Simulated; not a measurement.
# How the lattice of LiHg takes up heat

LiHg (space group Pm3̄m, No. 221), a = 3.257 Å. The phonons behind the curve were computed with PBEsol by linear response on a 4 × 4 × 4 mesh of wavevectors (a plane-wave cutoff of 420 eV and 12 × 12 × 12 k-points), at the computed lattice constants.

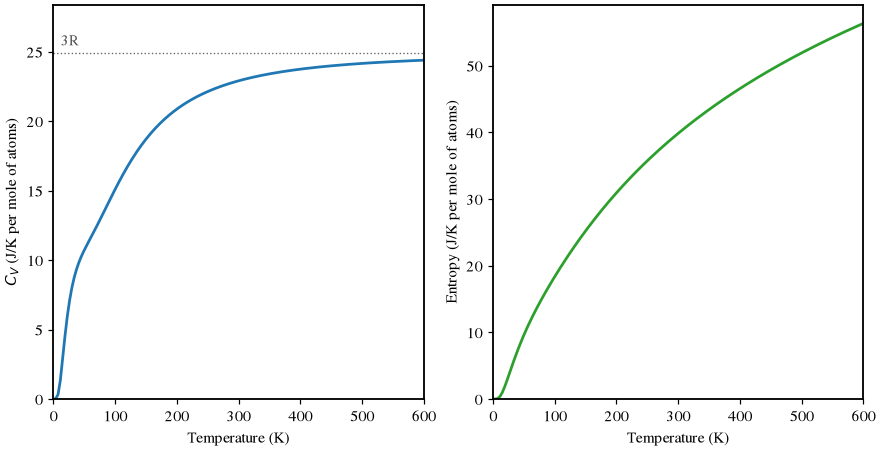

At 300 K the heat capacity is 22.9 J/K per mole of atoms, 92 % of the classical 3R = 24.9. It passes half of the classical value at 71 K. The highest phonon frequency is 323 cm⁻¹, which corresponds to 465 K: far below that temperature the stiffest modes are hardly excited. The vibrational entropy at 300 K is 39.8 J/K per mole of atoms. All of this is harmonic, at constant volume.

The run (DFPT phonons, PBEsol, LiHg, 2 atoms, k-mesh 12×12×12, cutoff 420 eV, q-mesh 4×4×4) took 2.8 min on 4 threads of Arm Neoverse V2, shared host.
